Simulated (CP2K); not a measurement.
# C2H3F (SMILES C=CF) at HF/def2-TZVP

Aim: the vertical singlet–triplet gap of C2H3F at HF/def2-TZVP, from 2 runs. 

The results are computed with CP2K 2026.2.

1 further run of the same task is left out (set aside as unsound or not needed).

**What was measured.**

NIST CCCBDB quotes, for the gas: dipole moment 1.43 D.

How close the calculation comes is told below.

### Step 1. The molecule

The species is C2H3F (6 atoms), meant as a singlet with charge 0. As SMILES, `C=CF`. Geometry: relaxed at PBE0-D4/def2-TZVP.

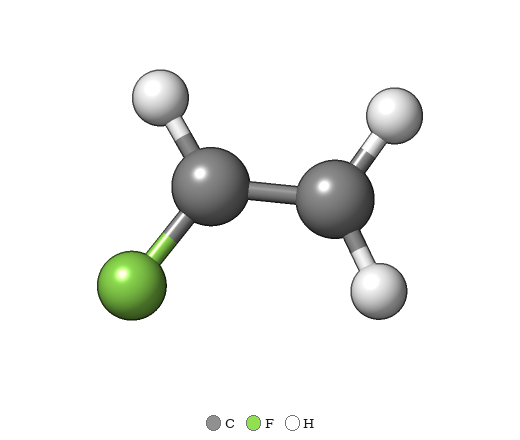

The structure, seen from a chosen angle (carbon grey, fluorine green, hydrogen white).

### Step 2. A single-point energy at HF/def2-TZVP

Contents of molecule.inp:

```
&GLOBAL
  PROJECT molecule
  RUN_TYPE ENERGY
  PRINT_LEVEL MEDIUM
&END GLOBAL

&FORCE_EVAL
  METHOD QUICKSTEP
  &DFT
    BASIS_SET_FILE_NAME ./def2_tzvp.basis
    POTENTIAL_FILE_NAME POTENTIAL
    &QS
      METHOD GAPW
      EPS_DEFAULT 1.0E-10
    &END QS
    &MGRID
      CUTOFF 280
      REL_CUTOFF 50
      NGRIDS 4
    &END MGRID
    ! isolated system
    &POISSON
      PERIODIC NONE
      POISSON_SOLVER MULTIPOLE
    &END POISSON
    ! self-consistent field
    &SCF
      SCF_GUESS ATOMIC
      EPS_SCF 1.0E-07
      MAX_SCF 80
      ADDED_MOS 5
      &DIAGONALIZATION
        ALGORITHM STANDARD
      &END DIAGONALIZATION
      &MIXING
        METHOD DIRECT_P_MIXING
        ALPHA 0.4
      &END MIXING
    &END SCF
    &XC
      &XC_FUNCTIONAL NONE
      &END XC_FUNCTIONAL
      &HF
        FRACTION 1
        &SCREENING
          EPS_SCHWARZ 1.0E-10
        &END SCREENING
        &MEMORY
          MAX_MEMORY 1050
        &END MEMORY
      &END HF
    &END XC
    &PRINT
      &MOMENTS
        PERIODIC F
        REFERENCE COM
        MAX_MOMENT 1
      &END MOMENTS
      &MO ON
        ENERGIES T
        OCCUPATION_NUMBERS T
        NDIGITS 6
        &EACH
          QS_SCF 0
        &END EACH
        ADD_LAST NUMERIC
      &END MO
      &LOWDIN ON
      &END LOWDIN
      &HIRSHFELD OFF
      &END HIRSHFELD
      &MO_MOLDEN ON
        NDIGITS 8
      &END MO_MOLDEN
    &END PRINT
  &END DFT
  ! structure
  &SUBSYS
    ! box in angstrom
    &CELL
      ABC 9.1 9.2 8.6
      PERIODIC NONE
    &END CELL
    &COORD
      C      4.012700     4.745550     3.867750
      C      5.038900     4.652850     4.687150
      F      5.515100     3.476750     5.106050
      H      3.505000     3.865850     3.493950
      H      3.668700     5.723250     3.560850
      H      5.595000     5.486550     5.101250
    &END COORD
    &KIND C
      BASIS_SET def2-TZVP
      POTENTIAL ALL
      LEBEDEV_GRID 194
      RADIAL_GRID 100
    &END KIND
    &KIND F
      BASIS_SET def2-TZVP
      POTENTIAL ALL
      LEBEDEV_GRID 194
      RADIAL_GRID 100
    &END KIND
    &KIND H
      BASIS_SET def2-TZVP
      POTENTIAL ALL
      LEBEDEV_GRID 194
      RADIAL_GRID 100
    &END KIND
  &END SUBSYS
&END FORCE_EVAL
```

Command:

```
OMP_NUM_THREADS=1 cp2k.psmp -i molecule.inp > molecule.out 2>&1
```

Standard output:

```text
CP2K| version string:                                       CP2K version 2026.2
[...]
 GLOBAL| Method name                                                        CP2K
[...]
 GLOBAL| Run type                                                         ENERGY
[...]
 DFT| Spin restricted Kohn-Sham (RKS) calculation                            RKS
 DFT| Multiplicity                                                             1
[...]
 DFT| Charge                                                                   0
[...]
 QS| Method:                                                                GAPW
[...]
 QS| Density cutoff [a.u.]:                                                140.0
[...]
 QS| Relative density cutoff [a.u.]:                                        25.0
[...]
                             - Atoms:                                          6
[...]
                             - Spherical basis functions:                    111
[...]
 Number of electrons:                                                         24
[...]
     1 P_Mix/Diag. 0.40E+00    6.0     0.28218407      -177.6645682778 -1.78E+02
[...]
    18 DIIS/Diag.  0.14E-06    0.6     0.00000003      -176.9615859906 -1.14E-13
  *** SCF run converged in    18 steps ***
[...]
  Overlap energy of the core charge distribution:               0.00000984800032
  Self energy of the core charge distribution:               -167.02030479950878
  Core Hamiltonian energy:                                    -17.99860734127822
  Hartree energy:                                              46.96081647686464
  Exchange-correlation energy:                                  0.00000000000000
  Hartree-Fock Exchange energy:                               -21.50201485680441
[...]
                     Mulliken Population Analysis
 #  Atom  Element  Kind  Atomic population                           Net charge
       1     C        1          6.291952                             -0.291952
       2     C        1          5.852103                              0.147897
       3     F        2          9.268957                             -0.268957
       4     H        3          0.853935                              0.146065
       5     H        3          0.859930                              0.140070
       6     H        3          0.873123                              0.126877
 # Total charge                             24.000000                 -0.000000
[...]
  Dipole moment [Debye]
    X= -0.4783513E+00 Y=  0.1442577E+01 Z= -0.4302247E+00  Total=      1.5795384
 ENERGY| Total FORCE_EVAL ( QS ) energy [hartree]           -176.961585990566277
[...]
```

Run time: 17 s. Hardware: 1 thread of Arm Neoverse V1, shared host; peak memory 0.52 GiB.

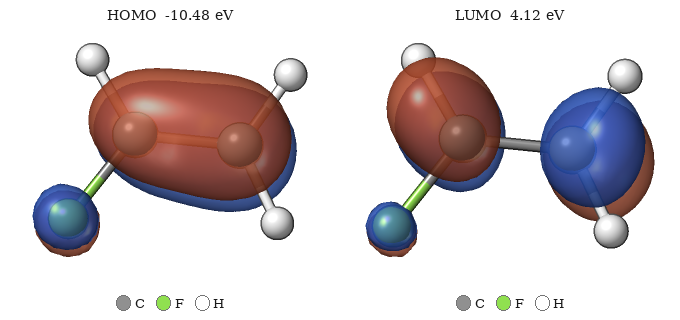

Frontier orbitals of this run, surfaces at ±0.2 Å^-3/2.

### Step 3. The triplet

Contents of molecule.xyz:

```xyz
6

C     -0.536200     0.076400    -0.442800
C      0.490000    -0.016300     0.376600
F      0.966200    -1.192400     0.795500
H     -1.043900    -0.803300    -0.816600
H     -0.880200     1.054100    -0.749700
H      1.046100     0.817400     0.790700
```

Contents of calc.inp:

```
&GLOBAL
  PROJECT_NAME calc
  RUN_TYPE ENERGY
  PRINT_LEVEL MEDIUM
&END GLOBAL

&FORCE_EVAL
  METHOD QS
  &DFT
    BASIS_SET_FILE_NAME ./def2_tzvp.basis
    POTENTIAL_FILE_NAME POTENTIAL
    CHARGE 0
    MULTIPLICITY 3
    SPIN_POLARIZED T
    &QS
      METHOD GAPW
      EPS_DEFAULT 1.0E-10
    &END QS
    &MGRID
      CUTOFF 280
      REL_CUTOFF 50
      NGRIDS 4
    &END MGRID
    &POISSON
      PERIODIC NONE
      POISSON_SOLVER MULTIPOLE
    &END POISSON
    &SCF
      SCF_GUESS ATOMIC
      EPS_SCF 1.0E-06
      MAX_SCF 40
      &OT ON
        MINIMIZER CG
        PRECONDITIONER FULL_ALL
      &END OT
      &OUTER_SCF
        EPS_SCF 1.0E-06
        MAX_SCF 8
      &END OUTER_SCF
    &END SCF
    &XC
      &XC_FUNCTIONAL NONE
      &END XC_FUNCTIONAL
      &HF
        FRACTION 1
        &SCREENING
          EPS_SCHWARZ 1.0E-10
          SCREEN_ON_INITIAL_P F
        &END SCREENING
        &INTERACTION_POTENTIAL
          POTENTIAL_TYPE COULOMB
        &END INTERACTION_POTENTIAL
        &MEMORY
          MAX_MEMORY 1050
        &END MEMORY
      &END HF
    &END XC
    &PRINT
      &MOMENTS
        PERIODIC F
        REFERENCE COM
        MAX_MOMENT 1
      &END MOMENTS
      &MO_CUBES
        NLUMO 1
        NHOMO -1
        WRITE_CUBE F
      &END MO_CUBES
      &LOWDIN ON
      &END LOWDIN
      &HIRSHFELD OFF
      &END HIRSHFELD
    &END PRINT
  &END DFT
  &SUBSYS
    &CELL
      ABC [angstrom] 9.1 9.2 8.6
      PERIODIC NONE
    &END CELL
    &TOPOLOGY
      COORD_FILE_NAME molecule.xyz
      COORD_FILE_FORMAT XYZ
      &CENTER_COORDINATES
      &END CENTER_COORDINATES
    &END TOPOLOGY
    &KIND C
      BASIS_SET def2-TZVP
      POTENTIAL ALL
      LEBEDEV_GRID 194
      RADIAL_GRID 100
    &END KIND
    &KIND F
      BASIS_SET def2-TZVP
      POTENTIAL ALL
      LEBEDEV_GRID 194
      RADIAL_GRID 100
    &END KIND
    &KIND H
      BASIS_SET def2-TZVP
      POTENTIAL ALL
      LEBEDEV_GRID 194
      RADIAL_GRID 100
    &END KIND
  &END SUBSYS
&END FORCE_EVAL
```

Command:

```
OMP_NUM_THREADS=1 cp2k.psmp calc.inp > calc.out
```

Standard output, shortened:

```text
CP2K| version string:                                       CP2K version 2026.2
[...]
 GLOBAL| Method name                                                        CP2K
[...]
 GLOBAL| Run type                                                         ENERGY
[...]
 DFT| Spin unrestricted (spin-polarized) Kohn-Sham calculation               UKS
 DFT| Multiplicity                                                             3
[...]
 DFT| Charge                                                                   0
[...]
 QS| Method:                                                                GAPW
[...]
 QS| Density cutoff [a.u.]:                                                140.0
[...]
 QS| Relative density cutoff [a.u.]:                                        25.0
[...]
                             - Atoms:                                          6
[...]
                             - Spherical basis functions:                    111
[...]
 Number of electrons:                                                         13
[...]
     1 OT CG       0.15E+00    6.3     0.09654829      -170.8957884156 -1.71E+02
[...]
    36 OT CG       0.50E+00    1.0     0.00000057      -176.8277951634 -9.21E-10
  *** SCF run converged in    36 steps ***
[...]
  Overlap energy of the core charge distribution:               0.00000984800032
  Self energy of the core charge distribution:               -167.02030479950878
  Core Hamiltonian energy:                                    -17.60291551165799
  Hartree energy:                                              46.74774665443175
  Exchange-correlation energy:                                  0.00000000000000
  Hartree-Fock Exchange energy:                               -21.62016477219161
[...]
                     Mulliken Population Analysis
 #  Atom  Element  Kind  Atomic population (alpha,beta) Net charge  Spin moment
       1     C        1         3.748783     2.541274    -0.290057     1.207509
       2     C        1         3.478214     2.389977     0.131808     1.088237
       3     F        2         4.643120     4.629845    -0.272964     0.013275
       4     H        3         0.374546     0.470014     0.155440    -0.095468
[...]
  Dipole moment [Debye]
    X= -0.6864351E+00 Y=  0.1426235E+01 Z= -0.5956821E+00  Total=      1.6912059
[...]
 HOMO - LUMO gap [eV] :   15.733884
 ENERGY| Total FORCE_EVAL ( QS ) energy [hartree]           -176.827795163374617
[...]
```

Run time: 76 s. Hardware: 1 thread of Arm Neoverse V1, shared host; peak memory 0.54 GiB.

### Step 4. What came out

Level: HF/def2-TZVP.

```
                                        quantity          value
                           singlet: total energy  -176.96159 Eh
                          singlet: dipole moment         1.58 D
                            singlet: HOMO energy      -10.48 eV
                            singlet: LUMO energy        4.12 eV
                          singlet: HOMO–LUMO gap       14.60 eV
                           triplet: total energy  -176.82780 Eh
                          triplet: dipole moment         1.69 D
     triplet: HOMO energy (highest over α and β)       -6.69 eV
      triplet: LUMO energy (lowest over α and β)        0.91 eV
                                   triplet: ⟨S²⟩          2.022
vertical energy of the triplet above the singlet       3.641 eV
```

What this shows: At this shape the triplet lies 3.64 eV (351 kJ/mol) above the singlet. At HF/def2-TZVP: The measured dipole moment is 1.43 D (NIST CCCBDB); the computed value is 0.15 D (10 %) too high.
